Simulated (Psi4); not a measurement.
**TlF (SMILES [F][Tl]), step by step**

We compute a geometry optimisation (singlet TlF, r2SCAN-3c/def2-mTZVPP), then the energy (doublet TlF+, U-r2SCAN-3c/def2-mTZVPP), then a structure relaxation (doublet TlF+, U-r2SCAN-3c/def2-mTZVPP), then a single-point energy (singlet TlF, r2SCAN-3c/def2-mTZVPP) of FTl. 

Program for the calculation: Psi4 1.11.

**Measured values to compare with.**

Huber and Herzberg, Constants of Diatomic Molecules quotes, for the gas: bond length 2.08444 Å.

How close the calculation comes is told below.

### Step 1. The structure to begin with

TlF has 2 atoms, charge 0, and is taken as a singlet. SMILES: `[F][Tl]`. The bond length is the measured one. The run starts from this shape.

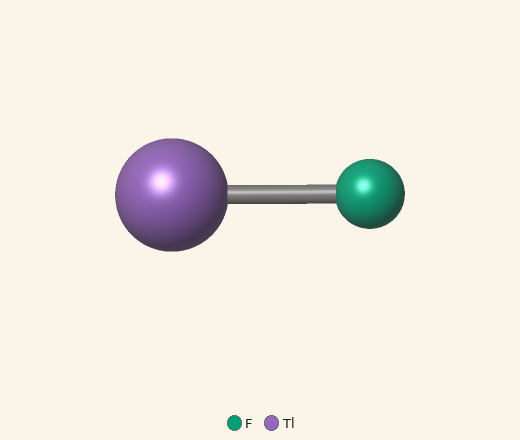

The structure, seen from a chosen angle (fluorine teal, thallium purple).

### Step 2. A geometry optimisation at r2SCAN-3c/def2-mTZVPP (density fitting, core potential) (run 1)

The input, ftl.dat:

```
memory 1600 MB

molecule molecule1 {
  F      0.000000     0.000000     0.000000
  Tl     0.000000     0.000000     2.084438
}


e, wfn = optimize('r2scan-3c', return_wfn=True)
```

Run with:

```sh
$ psi4 ftl.dat ftl.out -n 1
```

ftl.out:

```text
Psi4 1.11 release

gradient() will perform analytic gradient computation.

   => Loading Basis Set <=

    Name: DEF2-MTZVPP
    Role: ORBITAL
    Keyword: BASIS

    !!!  WARNING: ECP capability is in beta. Please check occupations closely.  !!!

   => R2SCAN3C: Empirical Dispersion <=

        a1 =       0.420000
        a2 =       5.650000
       alp =      16.000000
        s6 =       1.000000
        s8 =       0.000000
        s9 =       2.000000
        ga =       2.000000
        gc =       1.000000
        wf =       6.000000

         ---------------------------------------------------------
                                   SCF
                              RKS Reference
                        1 Threads,   1525 MiB Core
         ---------------------------------------------------------

  ==> Geometry <==

    Molecular point group: c2v
    Full point group: C_inf_v

    Geometry (in Angstrom), charge = 0, multiplicity = 1:

       Center              X                  Y                   Z               Mass
    ------------   -----------------  -----------------  -----------------  -----------------
         F            0.000000000000     0.000000000000    -1.907626404944    18.998403162730
         TL           0.000000000000     0.000000000000     0.176811595056   204.974427800000

  Running in c2v symmetry.

  Rotational constants: A = ************  B =      0.22315  C =      0.22315 [cm^-1]
  Rotational constants: A = ************  B =   6689.87176  C =   6689.87176 [MHz]
  Nuclear repulsion =   47.981514833557057

  Charge       = 0
  Multiplicity = 1
  Electrons    = 30
  Nalpha       = 15
  Nbeta        = 15

  ==> Algorithm <==

  SCF Algorithm Type is DF.
  DIIS enabled.
  MOM disabled.
  Fractional occupation disabled.
  Guess Type is SAD.
  Energy threshold   = 1.00e-08
  Density threshold  = 1.00e-08
  Integral threshold = 1.00e-12

  ==> Primary Basis <==

  Basis Set: DEF2-MTZVPP
    Blend: DEF2-MTZVPP
    Number of shells: 24
    Number of basis functions: 60
    Number of Cartesian functions: 65
    Spherical Harmonics?: true
    Max angular momentum: 2

  Core potential: DEF2-MTZVPP
    Number of shells: 4
    Number of ECP primitives: 26
    Number of ECP core electrons: 60
    Max angular momentum: 3

  ==> DFT Potential <==

   => LibXC <=

    Version 7.1.2

   => Composite Functional: R2SCAN3C <=

    Deriv               =              1
    GGA                 =           TRUE
    Meta                =           TRUE

    Exchange Hybrid     =          FALSE
    MP2 Hybrid          =          FALSE

   => Exchange Functionals <=

    1.0000   XC_MGGA_X_R2SCAN

   => Correlation Functionals <=

    1.0000   XC_MGGA_C_R2SCAN

   => LibXC Density Thresholds  <==

    XC_MGGA_C_R2SCAN:  1.00E-15
    XC_MGGA_X_R2SCAN:  1.00E-11

   => Molecular Quadrature <=

    Radial Scheme          =       TREUTLER
    Pruning Scheme         =           NONE
    Nuclear Scheme         =       TREUTLER

    Blocking Scheme        =         OCTREE
    BS radius alpha        =              1
    Pruning alpha          =              1
    Radial Points          =             75
    Spherical Points       =            302
    Total Points           =          42865
    Total Blocks           =            408
    Max Points             =            256
    Max Functions          =             59
    Weights Tolerance      =       1.00E-15

   => Loading Basis Set <=

    Name: (DEF2-MTZVPP AUX)
    Role: JKFIT
    Keyword: DF_BASIS_SCF

  ==> Integral Setup <==

  DFHelper Memory: AOs need 0.011 GiB; user supplied 0.959 GiB.
  SCF_SUBTYPE=INCORE selected. In-core MEM_DF algorithm will be used.
  Using in-core AOs.

  ==> MemDFJK: Density-Fitted J/K Matrices <==

    J tasked:                   Yes
    K tasked:                    No
    wK tasked:                   No
    Memory [MiB]:               981
    Algorithm:                 Core
    Schwarz Cutoff:           1E-12
    Mask sparsity (%):       0.5556
    Fitting Condition:        1E-10

   => Auxiliary Basis Set <=

  Basis Set: (DEF2-MTZVPP AUX)
    Blend: DEF2-UNIVERSAL-JKFIT
    Number of shells: 78
    Number of basis functions: 328
    Number of Cartesian functions: 454
    Spherical Harmonics?: true
    Max angular momentum: 6

  Cached 100.0% of DFT collocation blocks in 0.159 [GiB].

  Minimum eigenvalue in the overlap matrix is 8.5116279402E-03.
  Reciprocal condition number of the overlap matrix is 2.1824146289E-03.
    Using symmetric orthogonalization.

  ==> Pre-Iterations <==

  SCF Guess: Superposition of Atomic Densities via on-the-fly atomic UHF (no occupation information).

   -------------------------
    Irrep   Nso     Nmo
   -------------------------
     A1        29      29
     A2         5       5
     B1        13      13
     B2        13      13
   -------------------------
    Total      60      60
   -------------------------

  ==> Iterations <==

                           Total Energy        Delta E     RMS |[F,P]|

[... 1 line left out ...]
   @DF-RKS iter   1:  -272.28031999501894   -9.82371e-01   2.14223e-02 DIIS/ADIIS
[... 1 line left out ...]
   @DF-RKS iter   3:  -272.29301066070713   -5.26935e+00   2.28450e-02 DIIS/ADIIS
[... 1 line left out ...]
   @DF-RKS iter   5:  -272.49435614809903   -2.90110e-03   6.56461e-04 DIIS/ADIIS
[... 1 line left out ...]
   @DF-RKS iter   7:  -272.49454289084770   -3.37506e-06   2.00939e-05 DIIS
[... 1 line left out ...]
   @DF-RKS iter   9:  -272.49454321333985   -2.81530e-08   5.89140e-07 DIIS
[... 1 line left out ...]
   @DF-RKS iter  11:  -272.49454321350174   -4.09273e-12   3.64837e-09 DIIS
[... 26 lines left out ...]
    Final Occupation by Irrep:
[... 9 lines left out ...]
    Nuclear Repulsion Energy =             47.9815148335570569
[... 1 line left out ...]
    Two-Electron Energy =                 243.2169590195711635
[... 1 line left out ...]
    Empirical Dispersion Energy =           0.0008807626076385
[... 1 line left out ...]
    Total Energy =                       -272.4945432135017427
[... 15 lines left out ...]
 Dipole Y            :          0.0000000            0.0000000            0.0000000
[... 77 lines left out ...]
    Weights Tolerance      =       1.00E-15
[... 35 lines left out ...]
	Measures of convergence in internal coordinates in au.
[... 6 lines left out ...]
	  Convergence Criteria     1.00e-06 *    3.00e-04 *             o    1.20e-03 *             o~
[... 79 lines left out ...]
    !!!  WARNING: ECP capability is in beta. Please check occupations closely.  !!!
[... 49 lines left out ...]
   @DF-RKS iter   0:  -272.49300954240118   -2.72493e+02   2.71909e-03
[... 1 line left out ...]
   @DF-RKS iter   2:  -272.49480403932859    4.35945e-06   2.47259e-04 DIIS/ADIIS
[... 1 line left out ...]
   @DF-RKS iter   4:  -272.49484934584535   -1.30463e-05   1.07784e-05 DIIS
[... 1 line left out ...]
   @DF-RKS iter   6:  -272.49484940195555   -2.42227e-09   5.60403e-07 DIIS
[... 1 line left out ...]
   @DF-RKS iter   8:  -272.49484940213006   -3.41061e-13   7.03213e-09 DIIS
[... 7 lines left out ...]
    Final Occupation by Irrep:
[... 9 lines left out ...]
    Nuclear Repulsion Energy =             46.9219940876053840
[... 1 line left out ...]
    Two-Electron Energy =                 242.1692939654826660
[... 1 line left out ...]
    Empirical Dispersion Energy =           0.0008113116602918
[... 1 line left out ...]
    Total Energy =                       -272.4948494021300576
[... 15 lines left out ...]
 Dipole Y            :          0.0000000            0.0000000            0.0000000
[... 40 lines left out ...]
    Weights Tolerance      =       1.00E-15
[... 35 lines left out ...]
	Measures of convergence in internal coordinates in au.
[... 6 lines left out ...]
	  Convergence Criteria     1.00e-06 *    3.00e-04 *             o    1.20e-03 *             o
[... 80 lines left out ...]
                           Total Energy        Delta E     RMS |[F,P]|
[... 2 lines left out ...]
   @DF-RKS iter   1:  -272.49487846566882    5.73366e-04   4.02028e-05 DIIS
[... 1 line left out ...]
   @DF-RKS iter   3:  -272.49487989933584   -2.66292e-06   2.63491e-05 DIIS
[... 1 line left out ...]
   @DF-RKS iter   5:  -272.49488015953705   -2.47206e-09   4.92598e-07 DIIS
[... 1 line left out ...]
   @DF-RKS iter   7:  -272.49488015964607   -7.50333e-12   4.88527e-09 DIIS
[... 7 lines left out ...]
    Final Occupation by Irrep:
[... 9 lines left out ...]
    Nuclear Repulsion Energy =             47.1227194424709026
[... 1 line left out ...]
    Two-Electron Energy =                 242.3681914997041247
[... 1 line left out ...]
    Empirical Dispersion Energy =           0.0008249133224006
[... 1 line left out ...]
    Total Energy =                       -272.4948801596460726
[... 15 lines left out ...]
 Dipole Y            :          0.0000000            0.0000000            0.0000000
[... 40 lines left out ...]
    Weights Tolerance      =       1.00E-15
[... 35 lines left out ...]
	Measures of convergence in internal coordinates in au.
[... 6 lines left out ...]
	  Convergence Criteria     1.00e-06 *    3.00e-04 *             o    1.20e-03 *             o
[... 55 lines left out ...]
  Cached 100.0% of DFT collocation blocks in 0.158 [GiB].

  Minimum eigenvalue in the overlap matrix is 8.8495585879E-03.
  Reciprocal condition number of the overlap matrix is 2.2860745683E-03.
    Using symmetric orthogonalization.

  ==> Iterations <==

                           Total Energy        Delta E     RMS |[F,P]|

   @DF-RKS iter   0:  -272.49492784462234   -2.72495e+02   4.38112e-05
   @DF-RKS iter   1:  -272.49488091917607    4.69254e-05   3.45407e-06 DIIS
   @DF-RKS iter   2:  -272.49488091184980    7.32626e-09   5.54999e-06 DIIS
   @DF-RKS iter   3:  -272.49488092938151   -1.75317e-08   2.46248e-06 DIIS
   @DF-RKS iter   4:  -272.49488093157680   -2.19529e-09   1.95699e-07 DIIS
   @DF-RKS iter   5:  -272.49488093159437   -1.75646e-11   4.24248e-08 DIIS
   @DF-RKS iter   6:  -272.49488093159516   -7.95808e-13   9.97772e-09 DIIS
  Energy and wave function converged.

  ==> Post-Iterations <==

   Electrons on quadrature grid:
      Ntotal   =   30.0000461243 ; deviation = 4.612e-05

    Orbital Energies [Eh]
    ---------------------

    Doubly Occupied:

       1A1   -24.363038     2A1    -4.952258     1B2    -2.936587
       1B1    -2.936587     3A1    -2.926667     4A1    -0.997894
       5A1    -0.606557     1A2    -0.606557     2B1    -0.597812
       2B2    -0.597812     6A1    -0.594469     7A1    -0.379821
       3B2    -0.267247     3B1    -0.267247     8A1    -0.251787

    Virtual:

       4B2    -0.069785     4B1    -0.069785     9A1     0.001459
       5B1     0.100945     5B2     0.100945    10A1     0.141787
      11A1     0.188225     2A2     0.189762    12A1     0.189762
[... 11 lines of this table left out ...]
      27A1    36.228932    28A1    56.891899    29A1   129.343179

    Final Occupation by Irrep:
             A1    A2    B1    B2
    DOCC [     8,    1,    3,    3 ]
    NA   [     8,    1,    3,    3 ]
    NB   [     8,    1,    3,    3 ]

  @DF-RKS Final Energy:  -272.49488093159516

   => Energetics <=

    Nuclear Repulsion Energy =             47.1401778353703094
    One-Electron Energy =                -536.5184195216736498
    Two-Electron Energy =                 242.3854786468287728
    DFT Exchange-Correlation Energy =     -25.5029439790346153
    Empirical Dispersion Energy =           0.0008260869140123
    VV10 Nonlocal Energy =                  0.0000000000000000
    Total Energy =                       -272.4948809315951621

Computation Completed

Properties will be evaluated at   0.000000,   0.000000,   0.000000 [a0]

Properties computed using the SCF density matrix

 Multipole Moments:

 ------------------------------------------------------------------------------------
     Multipole            Electronic (a.u.)      Nuclear  (a.u.)        Total (a.u.)
 ------------------------------------------------------------------------------------

 L = 1.  Multiply by 2.5417464519 to convert [e a0] to [Debye]
 Dipole X            :          0.0000000            0.0000000            0.0000000
 Dipole Y            :          0.0000000            0.0000000            0.0000000
 Dipole Z            :         27.4617607          -25.8812045            1.5805562
 Magnitude           :                                                    1.5805562

 ------------------------------------------------------------------------------------

	total time  =          1 seconds =       0.02 minutes

         ------------------------------------------------------------
                                   SCF GRAD
         ------------------------------------------------------------

  ==> Geometry <==

    Molecular point group: c2v
    Full point group: C_inf_v

    Geometry (in Angstrom), charge = 0, multiplicity = 1:

       Center              X                  Y                   Z               Mass
    ------------   -----------------  -----------------  -----------------  -----------------
         F            0.000000000000     0.000000000000    -1.941672875426    18.998403162730
         TL           0.000000000000     0.000000000000     0.179967250029   204.974427800000

  Nuclear repulsion =   47.140177835370309

   => Molecular Quadrature <=

    Radial Scheme          =       TREUTLER
    Pruning Scheme         =           NONE
    Nuclear Scheme         =       TREUTLER

    Blocking Scheme        =         OCTREE
    BS radius alpha        =              1
    Pruning alpha          =              1
    Radial Points          =             75
    Spherical Points       =            302
    Total Points           =          42866
    Total Blocks           =            407
    Max Points             =            255
    Max Functions          =             59
    Weights Tolerance      =       1.00E-15

  -Total Gradient:
     Atom            X                  Y                   Z
    ------   -----------------  -----------------  -----------------
       1        0.000000000000     0.000000000000    -0.000111209005
       2        0.000000000000    -0.000000000000    -0.000071381644

	total time  =          1 seconds =       0.02 minutes

    			-----------------------------------------

    			 OPTKING 3.0: for geometry optimizations

    			        with contributions from

    			-----------------------------------------

	                            ===> Fragment 1 <==

	 Z (Atomic Numbers)          Masses                          Geom
	       9.000000            18.998403          0.00000000  0.00000000 -3.66922996
	      81.000000            204.974428         0.00000000  0.00000000  0.34008881

	 - Coordinate -           - BOHR/RAD -       - ANG/DEG -
	 R(1,2)           =         4.009319           2.121640

	        --- Internal Coordinate Step in ANG or DEG, aJ/ANG or AJ/DEG ---
	-------------------------------------------------------------------------------
	           Coordinate      Previous         Force          Change          New
	           ----------      --------        ------          ------        ------
	               R(1,2)       2.12164       -0.00016       -0.00007       2.12157
	-------------------------------------------------------------------------------

	                                 ==> Convergence Check <==

	Measures of convergence in internal coordinates in au.

	Criteria marked as inactive (o), active & met (*), and active & unmet ( ).

	----------------------------------------------------------------------------------------------
	   Step    Total Energy     Delta E     Max Force     RMS Force      Max Disp      RMS Disp
	----------------------------------------------------------------------------------------------
	  Convergence Criteria     1.00e-06 *    3.00e-04 *             o    1.20e-03 *             o
	----------------------------------------------------------------------------------------------
	     4    -272.49488093   -7.72e-07 *    1.99e-05 *    1.99e-05 o    1.27e-04 *    1.27e-04 o  ~
	----------------------------------------------------------------------------------------------

Next Geometry in Ang
	Fragment 1 (Ang)

	    F   0.0000000000   0.0000000000  -1.9416392921
	   Tl   0.0000000000   0.0000000000   0.1799336667

    Final optimized geometry and variables:
    Molecular point group: c2v
    Full point group: C_inf_v

    Geometry (in Angstrom), charge = 0, multiplicity = 1:

    F            0.000000000000     0.000000000000    -1.941672875426
    TL           0.000000000000     0.000000000000     0.179967250029

    Psi4 run time: 0:00:11.91

[set-up sections that repeat, and orbital energies of the middle runs, are left out above]
```

On the terminal:

```text
Optimizer: Optimization complete!
```

Run time: 13 s. Hardware: 1 thread of AMD EPYC 9R45 (Zen 5), shared host; peak memory 0.41 GiB.

Steps, from the record of the run:

```csv
step,energy from the first frame kept (eV),largest force (eV/Å)
0,0.0000,0.5880
1,-0.0083,0.1358
2,-0.0092,0.0163
3,-0.0092,0.0057
```

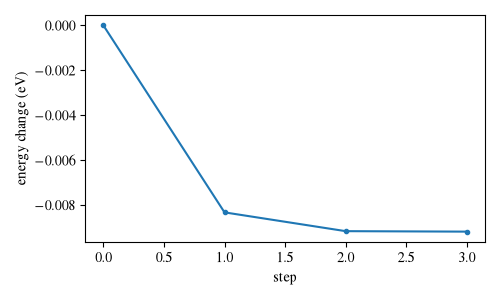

Energy along the run.

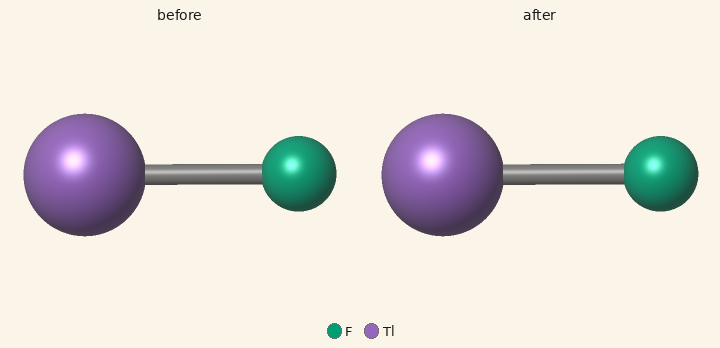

Before and after, at one scale.

After the run. Bond lengths: F1–Tl2 2.122 Å.

### Step 3. The doublet cation: the energy at U-r2SCAN-3c/def2-mTZVPP (density fitting, core potential) (run 2)

The input, run.py:

```python
import psi4

psi4.set_memory(1600000000)
psi4.set_num_threads(1)
psi4.set_output_file('ftl.out', False)

m = psi4.geometry("""
1 2
F
Tl 1 2.12164
symmetry c1
""")

psi4.set_options({
    'reference': 'uks',
})

result, w = psi4.energy('r2scan-3c', return_wfn=True)
print(f'total energy {result:.8f} hartree = {result * 27.211386:.5f} eV')
```

Run with:

```sh
$ python run.py
```

ftl.out, cut to the lines that bear on the results:

```text
[...]
    !!!  WARNING: ECP capability is in beta. Please check occupations closely.  !!!
[...]
  Running in c1 symmetry.
[...]
  Nuclear repulsion =   47.140180622834222
[...]
  Multiplicity = 2
[...]
  Nalpha       = 15
  Nbeta        = 14
[...]
    Number of basis functions: 60
[...]
   @DF-UKS iter   1:  -272.04083917436793   -6.92819e-01   7.11283e-03 DIIS/ADIIS
[...]
   @DF-UKS iter  10:  -272.11471399896806   -2.21706e-09   9.92435e-08 DIIS
[...]
   @S^2 Observed:                7.600365340E-01
[...]
    Orbital Energies [Eh]
    ---------------------
    Alpha Occupied:
       1A    -24.746729     2A     -5.246997     3A     -3.228373
       4A     -3.228227     5A     -3.228227     6A     -1.365869
       7A     -0.900678     8A     -0.895139     9A     -0.895139
      10A     -0.893293    11A     -0.893293    12A     -0.706016
      13A     -0.603514    14A     -0.603514    15A     -0.589803
    Alpha Virtual:
      16A     -0.302466    17A     -0.302466    18A     -0.238952
      19A     -0.044970    20A     -0.044970    21A     -0.027333
      22A     -0.012070    23A      0.003251    24A      0.003256
      25A      0.021179    26A      0.021179    27A      0.058367
[...]
  @DF-UKS Final Energy:  -272.11471399896806
   => Energetics <=
    Nuclear Repulsion Energy =             47.1401806228342224
    One-Electron Energy =                -527.2718775112521143
    Two-Electron Energy =                 233.2180998400823455
    DFT Exchange-Correlation Energy =     -25.2019509136579138
    Empirical Dispersion Energy =           0.0008339630253920
    VV10 Nonlocal Energy =                  0.0000000000000000
    Total Energy =                       -272.1147139989680568
[...]
 Multipole Moments:
 ------------------------------------------------------------------------------------
     Multipole            Electronic (a.u.)      Nuclear  (a.u.)        Total (a.u.)
 ------------------------------------------------------------------------------------
 L = 1.  Multiply by 2.5417464519 to convert [e a0] to [Debye]
 Dipole X            :          0.0000021            0.0000000            0.0000021
 Dipole Y            :          0.0000010            0.0000000            0.0000010
 Dipole Z            :         26.7342974          -25.8812030            0.8530943
 Magnitude           :                                                    0.8530943
[...]
```

The script printed:

```text
total energy -272.11471400 hartree = -7404.61852 eV
```

Run time: 6 s. Hardware: 1 thread of AMD EPYC 9R45 (Zen 5), shared host; peak memory 0.38 GiB.

[end of part 1 of 2]
